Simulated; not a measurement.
# K: electron–phonon coupling and the meshes behind it

K (space group Im3̄m, No. 229), with a = 5.286 Å. Computed with PBE. λ is the coupling constant of electrons and phonons, and the mesh of the coupling is the one on which the scattering of electrons was summed.

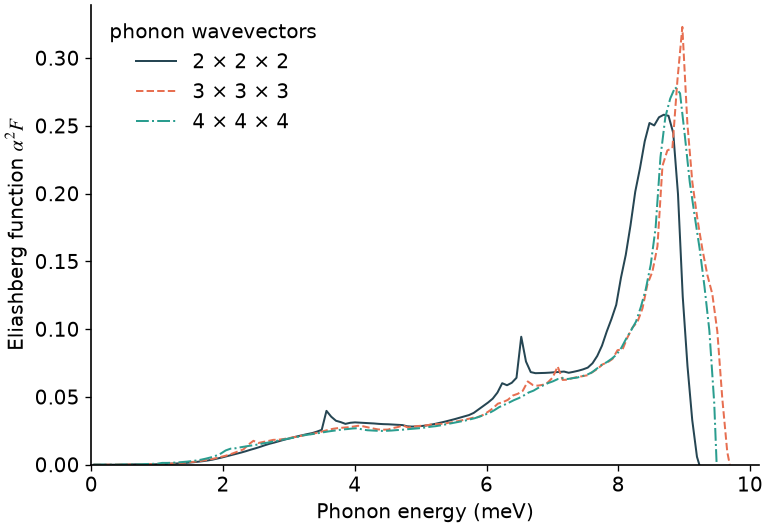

| phonon wavevectors | k-points | mesh of the coupling | λ | resistivity at 300 K (μΩ cm) |
| --- | --- | --- | --- | --- |
| 2 × 2 × 2 | 6 × 6 × 6 | 8 × 8 × 8 | 0.147 | 6.89 |
| 3 × 3 × 3 | 9 × 9 × 9 | 12 × 12 × 12 | 0.146 | 7.21 |
| 4 × 4 × 4 | 16 × 16 × 16 | 28 × 28 × 28 | 0.142 | 7.00 |

From the coarsest to the finest set of meshes λ goes from 0.147 to 0.142; the last step changes it by 2.8 %. The meshes of electrons and phonons grow together, so the change belongs to both. How far the last value still is from that of endlessly fine meshes can't be read off these runs.

Run times and hardware (DFPT phonons and electron-phonon coupling, PBE, K, 1 atom, cutoff 420 eV), all on 1 × NVIDIA GB200 (shared by up to 2 runs) with 16 threads of Arm Neoverse V2, shared host:

| k-mesh | q-mesh | dense mesh | wall time |
| --- | --- | --- | --- |
| 6×6×6 | 2×2×2 | 8×8×8 | 5.7 s |
| 9×9×9 | 3×3×3 | 12×12×12 | 12 s |
| 16×16×16 | 4×4×4 | 28×28×28 | 50 s |
